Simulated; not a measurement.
# Ti2CF2 (model structure) sheet: optical absorption

Aim: how much light one layer of Ti2CF2 (model structure) absorbs, and at which energies. The cell was made here by substitution or stacking, whether or not such a phase is known.

Program: an electronic-structure code. Level of theory: DFT, PBE, plane-wave PAW, default files, scalar-relativistic, independent-particle optical response without local fields. Results are calculated unless marked as measured.

### 1. The structure

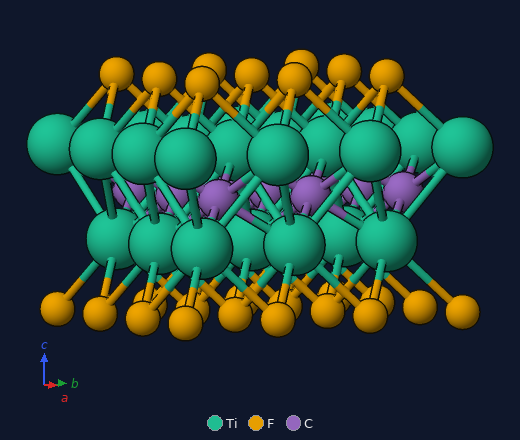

The cell as given, from the side, with the c axis up (titanium teal, fluorine orange, carbon purple). 3×3×1 cells are drawn. Bonds to atoms that aren't drawn are left out. Some periodic images of atoms are drawn too.

The cell holds 5 atoms: 2 Ti, 2 F and 1 C. Its edges and angles: a = 2.797 Å, b = 2.797 Å, c = 33.401 Å, α = 90.0°, β = 90.0°, γ = 120.0°. All Cl replaced by F in a single layer of Ti2CCl2. Vacuum lies along c. The height across the vacuum is the one that the program set for its solve, not the one typed.

### 2. Relaxation

The structure was built or cut out here, so it is relaxed before any spectrum is computed.

This step: DFT, PBE, plane-wave PAW, default files, scalar-relativistic, relaxation.

File input.yaml:

```yaml
crystal:
  lattice:
    - [2.79723314, 0.0, 0.0]
    - [-1.39861657, 2.42247496, 0.0]
    - [0.0, 0.0, 21.54955126]
  atoms:
    - { symbol: Ti, position: [0.0, 0.0, 0.54366891] }
    - { symbol: Ti, position: [0.66666667, 0.33333333, 0.45633109] }
    - { symbol: F, position: [0.0, 0.0, 0.38862038] }
    - { symbol: F, position: [0.66666667, 0.33333333, 0.61137962] }
    - { symbol: C, position: [0.33333333, 0.66666667, 0.5] }
  periodic: [true, true, false]
kpoints:
  mp_grid: { grid: [11, 11, 1] }
scf:
  occupations: { method: fermi_dirac, width: 0.05 }
hamiltonian:
  xc: pbe
  pseudopotentials: { kind: paw }
output:
  forces: true
  stress: true
relax:
  f_tol: 0.02
  max_steps: 50
  cell: {}
```

Started as:

```console
dft run input.yaml --threads 4 --pin off --max-ram 8192MiB --backend cpu --events-out ev --progress --plain --runs-dir out
```

Numbers of over 12 decimals in the logs are rounded to 6 here.

What it wrote:

```text
Warning: crystal.periodic: the lattice vector that does not repeat stood 0.000° off the slab's normal, 21.550 Å along it as the deck builds it. The run solves the slab on a vector along the normal, 33.401 Å long, with every atom where it was (on the deck's vector they left 16.75 Å outside them, and the widest stretch free of ions among them is 1.46 Å). A fractional position that the run reports is one of the run's ce [...]
crystal.periodic: the lattice vector that does not repeat stood 0.000° off the slab's normal, 21.550 Å along it as the deck builds it. The run solves the slab on a vector along the normal, 33.401 Å long, with every atom where it was (on the deck's vector they left 16.75 Å outside them, and the widest stretch free of ions among them is 1.46 Å). A fractional position that the run reports is one of the run's cell, which [...]
Engine: dft, x86_64-unknown-linux-gnu
Pseudopotentials: kind: paw
Pseudopotential: Ti, paw, valence charge 12, recommended cutoff 420 eV (normal), Ti.paw
Pseudopotential: F, paw, valence charge 7, recommended cutoff 420 eV (normal), F.paw
Pseudopotential: C, paw, valence charge 4, recommended cutoff 420 eV (normal), C.paw
Functional definition: PBE
  parameter kappa = 0.804
  parameter beta = 0.066725
  exchange = pbe_x(kappa = kappa, mu = beta*pi^2/3)
  correlation = pbe_c(beta = beta)
Crystal: 5 atoms, lattice volume = 226.331 Å³
Basis set: ecut = 420 eV, 4479 PW (Γ), exchange–correlation on 40×40×450 points (8 copies of the dense FFT grid, shifted against one another)
Bands: 26, of which v1, the nominal top of the filled ones, is band 21 counted from 1 (20 counted from 0)
Symmetry: 12 space group operations
Space group: P-3m1 (ITA 164), of the structure as read, at distance tolerance 6.1e-5 Å
k-points: 16 of 121
Non-local potential: Ti, projectors of the file, l = 0: 3, l = 1: 2, l = 2: 3, l = 3: 1
Non-local potential: F, projectors of the file, l = 0: 2, l = 1: 2, l = 2: 1
Non-local potential: C, projectors of the file, l = 0: 2, l = 1: 2, l = 2: 1
PAW form: soft (Blöchl's): semilocal exchange-correlation on the pseudo side does not see the compensation charge
PAW one-centre angular grid: Ti, 590 points (default); XC on 64 Gauss nodes
PAW one-centre angular grid: F, 110 points (default); XC on 64 Gauss nodes
PAW one-centre angular grid: C, 110 points (default); XC on 64 Gauss nodes
Initial density: superposition of atomic densities (neutral atoms: chi_scale 0, normalization atom), corrected by the library's trained network
Initial wavefunctions: pseudopotential atomic-orbital guess
Functional: x = pbe(κ = 0.804, μ = 0.219515), c = pbe(β = 0.066725)
SCF iter   1: F=—  HF=-6868.788849 eV  |F-HF|=—  |Δ(HF+E_count)|=         —  Δρ=4.49e-3  dr2=1.19e-1  ethr=1.77e-3  ⟨swp⟩=11.7  Hψ=3097  notcnv=0
preconditioner: auto → LDOS  [metal: Δε(μ)=0.058 eV  Ē_g=10.369 eV  σ=0.050 eV  W_gap=0.27  n_scr=20 (ndim 8)  ℏωp=12.6 eV  f_vac=0.776  D(μ)=1.73/eV (n_scr^D=12)  β→1.0]
SCF iter   2: F=—  HF=-6868.768178 eV  |F-HF|=—  |Δ(HF+E_count)|=   2.07e-2  Δρ=1.69e-3  dr2=8.50e-3  ethr=2.83e-4  ⟨swp⟩=3.9  Hψ=1021  notcnv=0  defer=4
SCF iter   3: F=—  HF=-6868.766363 eV  |F-HF|=—  |Δ(HF+E_count)|=   1.81e-3  Δρ=4.70e-4  dr2=3.39e-4  ethr=2.02e-5  ⟨swp⟩=3.9  Hψ=1054  notcnv=0  defer=4
SCF iter   4: F=—  HF=-6868.766327 eV  |F-HF|=—  |Δ(HF+E_count)|=   3.64e-5  Δρ=2.33e-4  dr2=1.08e-4  ethr=8.06e-7  ⟨swp⟩=3.6  Hψ=1036  notcnv=0  defer=4
SCF iter   5: F=—  HF=-6868.766306 eV  |F-HF|=—  |Δ(HF+E_count)|=   2.14e-5  Δρ=5.63e-5  dr2=4.68e-6  ethr=2.57e-7  ⟨swp⟩=3.2  Hψ=803  notcnv=0  defer=4
SCF iter   6: F=—  HF=-6868.766282 eV  |F-HF|=—  |Δ(HF+E_count)|=   2.33e-5  Δρ=1.05e-5  dr2=1.47e-7  ethr=1.11e-8  ⟨swp⟩=3.5  Hψ=955  notcnv=0  defer=4
SCF iter   7: F=-6868.766283 eV  HF=-6868.766283 eV  |F-HF|=8.29e-8  |Δ(HF+E_count)|=   5.05e-7  Δρ=4.41e-6  dr2=3.19e-8  ethr=2.38e-10  ⟨swp⟩=8.1  Hψ=2281  notcnv=0
SCF 1 converged in 7 iterations: F = -6868.766283 eV  dr2 = 3.19e-8
  greatest PAW one-centre occupation: 0.999 electrons in one spin orbital (limit 2), on the Ti atom at site 1 (counted from 0), in its partial waves of l = 0
relax step   1: F+E_penalty+E_count = -6868.76628293 eV  Δ(F+E_penalty+E_count) = +0.000e0 eV  max|allowed force component| = 1.203e1 eV/Å  Δτ_max = 0.0000 Å  P = +51.949 N/m  Ω = 226.331 Å³  fix = [c, alpha, beta]  reactions: c +0.000 N/m  (7 SCF iters, dr2 threshold 1.00e-7 eV, accepted)
Crystal: 5 atoms, lattice volume = 249.341 Å³
Basis set: ecut = 420 eV, 4803 PW (Γ), exchange–correlation on 40×40×450 points (8 copies of the dense FFT grid, shifted against one another)
Initial density: handed on by an earlier stage of this run
Initial wavefunctions: those handed on with the density
SCF iter   1: F=—  HF=-6872.173555 eV  |F-HF|=—  |Δ(HF+E_count)|=         —  Δρ=2.04e-2  dr2=1.35e0  ethr=3.10e-3  ⟨swp⟩=18.5  Hψ=3243  notcnv=0
preconditioner: auto → LDOS  [metal: Δε(μ)=0.050 eV  Ē_g=10.629 eV  σ=0.050 eV  W_gap=0.23  n_scr=20 (ndim 8)  ℏωp=12.0 eV  f_vac=0.782  D(μ)=1.47/eV (n_scr^D=10)  β→1.0]
SCF iter   2: F=—  HF=-6872.679028 eV  |F-HF|=—  |Δ(HF+E_count)|=   5.05e-1  Δρ=3.21e-2  dr2=3.52e0  ethr=3.10e-3  ⟨swp⟩=3.9  Hψ=1122  notcnv=0  defer=4  recentre
SCF iter   3: F=—  HF=-6871.878015 eV  |F-HF|=—  |Δ(HF+E_count)|=   8.01e-1  Δρ=3.59e-3  dr2=3.50e-2  ethr=3.10e-3  ⟨swp⟩=3.6  Hψ=1047  notcnv=0  defer=4
SCF iter   4: F=—  HF=-6871.878068 eV  |F-HF|=—  |Δ(HF+E_count)|=   5.28e-5  Δρ=9.59e-4  dr2=1.11e-3  ethr=8.34e-5  ⟨swp⟩=3.1  Hψ=1121  notcnv=0  defer=4
SCF iter   5: F=—  HF=-6871.877549 eV  |F-HF|=—  |Δ(HF+E_count)|=   5.19e-4  Δρ=2.24e-4  dr2=5.13e-5  ethr=2.65e-6  ⟨swp⟩=3.0  Hψ=996  notcnv=0  defer=4
SCF iter   6: F=—  HF=-6871.877482 eV  |F-HF|=—  |Δ(HF+E_count)|=   6.74e-5  Δρ=1.58e-4  dr2=4.25e-5  ethr=1.22e-7  ⟨swp⟩=3.9  Hψ=1034  notcnv=0  defer=4
SCF iter   7: F=—  HF=-6871.877470 eV  |F-HF|=—  |Δ(HF+E_count)|=   1.16e-5  Δρ=2.92e-5  dr2=1.24e-6  ethr=1.01e-7  ⟨swp⟩=3.8  Hψ=966  notcnv=0  defer=4
SCF iter   8: F=-6871.877471 eV  HF=-6871.877471 eV  |F-HF|=4.04e-7  |Δ(HF+E_count)|=   8.64e-7  Δρ=1.17e-5  dr2=1.97e-7  ethr=1.19e-9  ⟨swp⟩=7.8  Hψ=2206  notcnv=0
SCF 2 converged in 8 iterations: F = -6871.877471 eV  dr2 = 1.97e-7
relax step   2: F+E_penalty+E_count = -6871.87747138 eV  Δ(F+E_penalty+E_count) = -3.111e0 eV  max|allowed force component| = 3.471e0 eV/Å  Δτ_max = 0.1127 Å  P = +16.394 N/m  Ω = 249.341 Å³  energy of the carried Pulay correction = -1.837e-2 eV  fix = [c, alpha, beta]  reactions: c +0.000 N/m  (8 SCF iters, dr2 threshold 5.00e-7 eV, accepted)
Crystal: 5 atoms, lattice volume = 258.298 Å³
Basis set: ecut = 420 eV, 4923 PW (Γ), exchange–correlation on 40×40×450 points (8 copies of the dense FFT grid, shifted against one another)
iter 1 solved again at ethr=5.40e-4 eV; its pass at ethr=3.10e-3 eV (dr2=2.27e-1 eV) is discarded
SCF iter   1: F=—  HF=-6872.366388 eV  |F-HF|=—  |Δ(HF+E_count)|=         —  Δρ=8.04e-3  dr2=2.35e-1  ethr=5.40e-4  ⟨swp⟩=2.1  Hψ=3472  notcnv=0  defer=1
preconditioner: auto → LDOS  [insulator: Δε(μ)=0.138 eV  Ē_g=7.591 eV  σ=0.050 eV  W_gap=0.58  n_scr=20 (ndim 8)  ℏωp=10.8 eV  f_vac=0.780  D(μ)=1.21/eV (n_scr^D=8)  ε∞_Penn≈3.0  β→1.0]
SCF iter   2: F=—  HF=-6872.495519 eV  |F-HF|=—  |Δ(HF+E_count)|=   1.29e-1  Δρ=1.45e-2  dr2=8.26e-1  ethr=5.40e-4  ⟨swp⟩=3.9  Hψ=979  notcnv=0  recentre
SCF iter   3: F=—  HF=-6872.318223 eV  |F-HF|=—  |Δ(HF+E_count)|=   1.77e-1  Δρ=1.66e-3  dr2=8.22e-3  ethr=5.40e-4  ⟨swp⟩=3.8  Hψ=1055  notcnv=0  defer=3
SCF iter   4: F=—  HF=-6872.318061 eV  |F-HF|=—  |Δ(HF+E_count)|=   1.62e-4  Δρ=4.16e-4  dr2=2.36e-4  ethr=1.96e-5  ⟨swp⟩=3.0  Hψ=881  notcnv=0  defer=3
SCF iter   5: F=—  HF=-6872.317878 eV  |F-HF|=—  |Δ(HF+E_count)|=   1.83e-4  Δρ=9.95e-5  dr2=1.41e-5  ethr=5.61e-7  ⟨swp⟩=3.2  Hψ=892  notcnv=0  defer=3
SCF iter   6: F=—  HF=-6872.317890 eV  |F-HF|=—  |Δ(HF+E_count)|=   1.20e-5  Δρ=7.92e-5  dr2=9.90e-6  ethr=3.35e-8  ⟨swp⟩=3.7  Hψ=1013  notcnv=0  defer=3
SCF iter   7: F=-6872.317887 eV  HF=-6872.317887 eV  |F-HF|=3.07e-7  |Δ(HF+E_count)|=   3.02e-6  Δρ=1.51e-5  dr2=4.17e-7  ethr=1.19e-9  ⟨swp⟩=6.0  Hψ=2593  notcnv=0
SCF 3 converged in 7 iterations: F = -6872.317887 eV  dr2 = 4.17e-7
relax step   3: F+E_penalty+E_count = -6872.31788729 eV  Δ(F+E_penalty+E_count) = -4.404e-1 eV  max|allowed force component| = 9.743e-1 eV/Å  Δτ_max = 0.0606 Å  P = +5.934 N/m  Ω = 258.298 Å³  energy of the carried Pulay correction = -2.505e-2 eV  fix = [c, alpha, beta]  reactions: c +0.000 N/m  (7 SCF iters, dr2 threshold 5.00e-7 eV, accepted)
[...]
relax step   4: F+E_penalty+E_count = -6872.37663461 eV  Δ(F+E_penalty+E_count) = -5.875e-2 eV  max|allowed force component| = 8.779e-2 eV/Å  Δτ_max = 0.0354 Å  P = -1.056 N/m  Ω = 265.959 Å³  energy of the carried Pulay correction = -3.057e-2 eV  fix = [c, alpha, beta]  reactions: c -0.000 N/m  (8 SCF iters, dr2 threshold 5.00e-7 eV, accepted)
[...]
relax step   5: F+E_penalty+E_count = -6872.37940392 eV  Δ(F+E_penalty+E_count) = -2.769e-3 eV  max|allowed force component| = 6.890e-3 eV/Å  Δτ_max = 0.0081 Å  P = -0.023 N/m  Ω = 264.841 Å³  energy of the carried Pulay correction = -2.978e-2 eV  fix = [c, alpha, beta]  reactions: c -0.000 N/m  (5 SCF iters, dr2 threshold 5.00e-7 eV, accepted)
[...]
relax step   6: F+E_penalty+E_count = -6872.47530220 eV  Δ(F+E_penalty+E_count) = -9.590e-2 eV  max|allowed force component| = 1.441e-2 eV/Å  Δτ_max = 0.0000 Å  P = +2.324 N/m  Ω = 264.841 Å³  fix = [c, alpha, beta]  reactions: c +0.000 N/m  stress off target by 2.32e0 N/m on what of the cell is left free  SCF on the basis re-selected at this cell (its energy is not comparable with the rows above)  (9 SCF iters)
[...]
relax step   7: F+E_penalty+E_count = -6872.48105734 eV  Δ(F+E_penalty+E_count) = -5.755e-3 eV  max|allowed force component| = 6.473e-2 eV/Å  Δτ_max = 0.0236 Å  P = +0.087 N/m  Ω = 269.986 Å³  energy of the carried Pulay correction = -3.970e-3 eV  fix = [c, alpha, beta]  reactions: c +0.000 N/m  (7 SCF iters, dr2 threshold 5.00e-7 eV, accepted)
[...]
relax step   8: F+E_penalty+E_count = -6872.48185473 eV  Δ(F+E_penalty+E_count) = -7.974e-4 eV  max|allowed force component| = 7.490e-3 eV/Å  Δτ_max = 0.0099 Å  P = -0.027 N/m  Ω = 269.701 Å³  energy of the carried Pulay correction = -3.731e-3 eV  fix = [c, alpha, beta]  reactions: c -0.000 N/m  (5 SCF iters, dr2 threshold 2.62e-7 eV, accepted)
iter 1 solved again at ethr=1.74e-8 eV; its pass at ethr=3.10e-3 eV (dr2=7.32e-6 eV) is discarded
SCF iter   1: F=—  HF=-6872.484599 eV  |F-HF|=—  |Δ(HF+E_count)|=         —  Δρ=1.10e-4  dr2=3.51e-6  ethr=1.74e-8  ⟨swp⟩=7.7  Hψ=4825  notcnv=0
preconditioner: auto → LDOS  [insulator: Δε(μ)=0.114 eV  Ē_g=7.375 eV  σ=0.050 eV  W_gap=0.50  n_scr=20 (ndim 8)  ℏωp=10.6 eV  f_vac=0.781  D(μ)=1.35/eV (n_scr^D=10)  ε∞_Penn≈3.1  β→1.0]
SCF iter   2: F=—  HF=-6872.485613 eV  |F-HF|=—  |Δ(HF+E_count)|=   1.01e-3  Δρ=6.37e-5  dr2=6.19e-6  ethr=8.36e-9  ⟨swp⟩=3.7  Hψ=828  notcnv=0
SCF iter   3: F=—  HF=-6872.485611 eV  |F-HF|=—  |Δ(HF+E_count)|=   1.48e-6  Δρ=2.14e-5  dr2=8.42e-7  ethr=8.36e-9  ⟨swp⟩=2.9  Hψ=737  notcnv=0
SCF iter   4: F=—  HF=-6872.485611 eV  |F-HF|=—  |Δ(HF+E_count)|=   1.86e-7  Δρ=4.99e-6  dr2=4.95e-8  ethr=2.00e-9  ⟨swp⟩=2.4  Hψ=683  notcnv=0
SCF iter   5: F=—  HF=-6872.485611 eV  |F-HF|=—  |Δ(HF+E_count)|=   1.76e-7  Δρ=7.29e-7  dr2=1.30e-9  ethr=1.18e-10  ⟨swp⟩=3.0  Hψ=791  notcnv=0
SCF iter   6: F=—  HF=-6872.485611 eV  |F-HF|=—  |Δ(HF+E_count)|=   2.51e-7  Δρ=1.56e-7  dr2=4.64e-11  ethr=3.10e-12  ⟨swp⟩=3.6  Hψ=963  notcnv=0
SCF iter   7: F=-6872.485611 eV  HF=-6872.485611 eV  |F-HF|=5.33e-10  |Δ(HF+E_count)|=  6.13e-10  Δρ=3.60e-8  dr2=1.63e-12  ethr=1.00e-12  ⟨swp⟩=10.2  Hψ=2875  notcnv=0
SCF 9 converged in 7 iterations: F = -6872.485611 eV  dr2 = 1.63e-12
relax step   9: F+E_penalty+E_count = -6872.48561118 eV  Δ(F+E_penalty+E_count) = -3.756e-3 eV  max|allowed force component| = 6.964e-3 eV/Å  Δτ_max = 0.0000 Å  P = +0.010 N/m  Ω = 269.701 Å³  fix = [c, alpha, beta]  reactions: c +0.000 N/m  stress off target by 9.90e-3 N/m on what of the cell is left free  SCF on the basis re-selected at this cell (its energy is not comparable with the rows above)  (7 SCF iters)
basis re-selected at this cell: Δ(F+E_penalty+E_count) = -3.756e-3 eV, ΔP = +0.037 N/m vs the last step (what re-selecting the basis moved, of the pressure what is left beyond the Pulay correction that the steps carried, after the strain that the cell walked since its last selection, with what the two solves' SCF thresholds leave and, on support functions, any second-order correction that the steps lacked; it is no m [...]
SCF converged after 7 iterations
Free energy (F): -6872.485611 eV
Harris-Foulkes:  -6872.485611 eV  (|F-HF|=5.33e-10)
Internal energy: -6872.473797 eV  (E = F + TS)
E sigma→0 (E₀):  -6872.479704 eV
Entropy (-TS):   -0.011814 eV (-2.363 meV/atom)
Fermi energy:    -4.779454 eV
--- Per-component energies (eV) ---
  E_band       = -1065.497273
  E_kinetic    = 1050.396544
  E_local      = -129516.180900  (includes V_loc(G=0)·N_el)
  E_nonlocal   = 187.015394
  E_hartree    = 64101.625502
  E_xc         = -405.436228
  E_vxc        = -511.870453  (∫ρ·V_xc dr)
  E_paw        = -2593.885884  (= ΣΔE_a)
  E_vpaw       = -478.113144  (= ΣTr[D̂ρ^β])
  E_aug_tail   = 0.004364  (compensation charges beyond the density's cutoff)
  E_ewald      = 60303.987412
  E_smearing   = -0.011814  (= −TS)
  E_closure    = 0.000000  (closes the sum)
  Σ components = -6872.485611   (vs F -6872.485611, Δ=0.00e0)
--- Forces (eV/Å), atoms counted from 1 ---
  atom   1  Ti     0.00000000     0.00000000     0.00101821
  atom   2  Ti     0.00000000    -0.00000000    -0.00101821
  atom   3  F      0.00000000     0.00000000     0.00696391
  atom   4  F      0.00000000    -0.00000000    -0.00696391
  atom   5  C      0.00000000     0.00000000     0.00000000
  max |Σ_I F_I| component: 1.85e-17 eV/Å
--- 2D stress c σ (N/m, compression-positive) ---
        0.009896       0.000000       0.000000
        0.000000       0.009896       0.000000
        0.000000       0.000000       0.000000
  P = ½ c Tr σ = 0.0099 N/m
--- Relaxed structure (7 steps of the walk, 7 accepted, 2 SCFs on fresh bases) ---
  F+E_penalty+E_count = -6872.48561118 eV   max|allowed force component| = 6.964e-3 eV/Å   (the final SCF, on the basis selected at the relaxed cell)
  cell:  # Å, volume = 269.7005 Å³
    - [3.053498, 0, 0]
    - [-1.526749, 2.644407, 0]
    - [0, 0, 33.400723]
  atoms:
    - { symbol: Ti, position: [4.810966401440582e-18, -1.2952602009105532e-17, 0.356666] }
    - { symbol: Ti, position: [0.666667, 0.333333, 0.288516] }
    - { symbol: F, position: [4.810966401440593e-18, -1.2952602009105542e-17, 0.251003] }
    - { symbol: F, position: [0.666667, 0.333333, 0.394180] }
    - { symbol: C, position: [0.333333, 0.666667, 0.322591] }
```

It took 13 s on 4 threads of AMD EPYC 7R13 (Zen 3), shared host; peak memory 0.71 GiB.

With the open boundary the program solves in a cell lengthened to 33.4 Å along the normal; volumes below are of that cell.

Step by step:

```csv
step,energy less that of the first step (eV),largest force component (eV/Å),volume (Å³)
1,0.0000,12.0308,226.33
2,-3.1112,3.4714,249.34
3,-3.5516,0.9743,258.30
4,-3.6104,0.0878,265.96
5,-3.6131,0.0069,264.84
6*,-3.7090,0.0144,264.84
7,-3.7148,0.0647,269.99
8,-3.7156,0.0075,269.70
9*,-3.7193,0.0070,269.70
```

Relaxation steps marked * repeat the geometry before them on a plane-wave basis chosen anew for their cell, so energy and pressure can jump there.

Forces are held to the 12 operations that the run works with; a distortion that breaks them can't arise in this run.

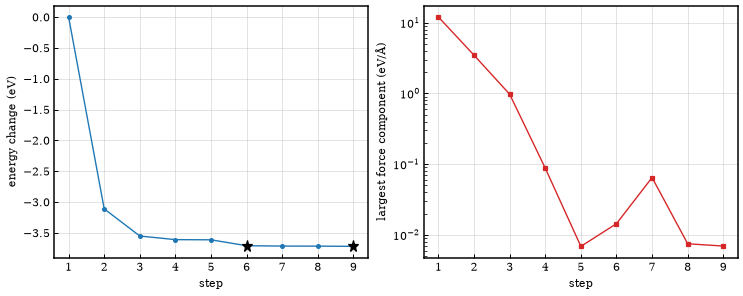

Energy and largest force along the relaxation. Stars mark steps on a basis chosen anew.

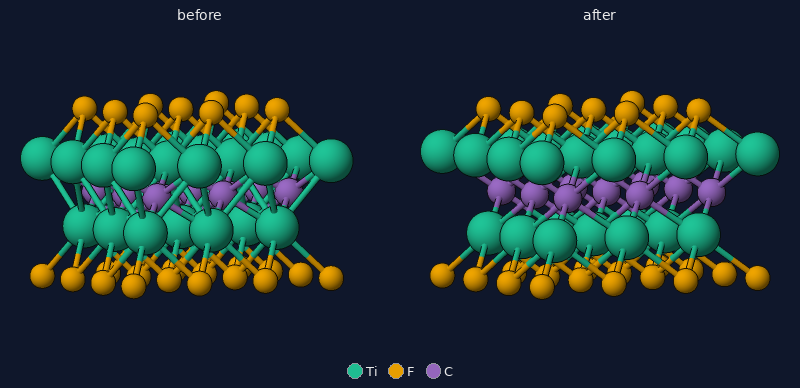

Before and after, at one scale. Bonds to atoms that aren't drawn are left out.

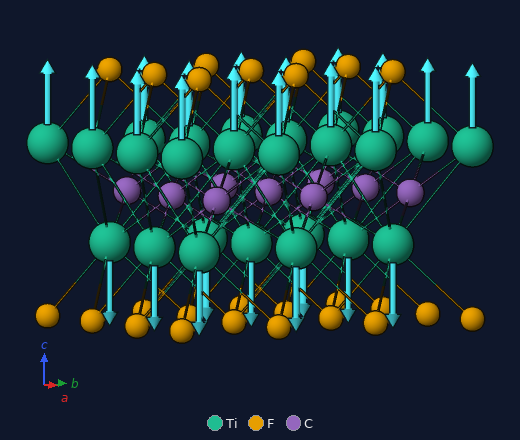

Displacements in the relaxation, exaggerated, measured against the changing cell; the longest in the cell stands for 0.20 Å. Bonds to atoms that aren't drawn are left out. 3×3×1 cells are drawn. Some periodic images of atoms are drawn too.

```csv
cell as run,before,after,change
a (Å),2.797,3.053,+9.2 %
b (Å),2.797,3.053,+9.2 %
```

The atoms that moved most (Å, along periodic axes as changes of fractional coordinates times the final cell, across vacuum about the mean position):

```csv
atom,dx,dy,dz,length
Ti1,0.000,0.000,0.197,0.197
Ti2,0.000,0.000,-0.197,0.197
F3,0.000,0.000,0.009,0.009
F4,0.000,0.000,-0.009,0.009
```

The relaxed structure:

```cif
data_structure
_symmetry_space_group_name_H-M 'P 1'
_symmetry_Int_Tables_number 1
_cell_length_a 3.0535
_cell_length_b 3.0535
_cell_length_c 33.4007
_cell_angle_alpha 90.000
_cell_angle_beta 90.000
_cell_angle_gamma 120.000
_cell_volume 269.70
loop_
_atom_site_label
_atom_site_type_symbol
_atom_site_fract_x
_atom_site_fract_y
_atom_site_fract_z
_atom_site_occupancy
Ti1 Ti 0.00000 0.00000 0.35667 1
Ti2 Ti 0.66667 0.33333 0.28852 1
F3 F 0.00000 0.00000 0.25100 1
F4 F 0.66667 0.33333 0.39418 1
C5 C 0.33333 0.66667 0.32259 1
```

The relaxation ends with a largest force component of 0.0070 eV/Å.

(Continued in part 2 of 2.)

[Logs are printed without paths, hosts, clocks, repeated set-up lines and the standing remarks that a program may print on its own settings, such as how far it seeks lower states.]

[Hosts, paths, dates, database ids (printed as entryN), source tags and the programs' standing remarks are cut or masked in the printed files.]
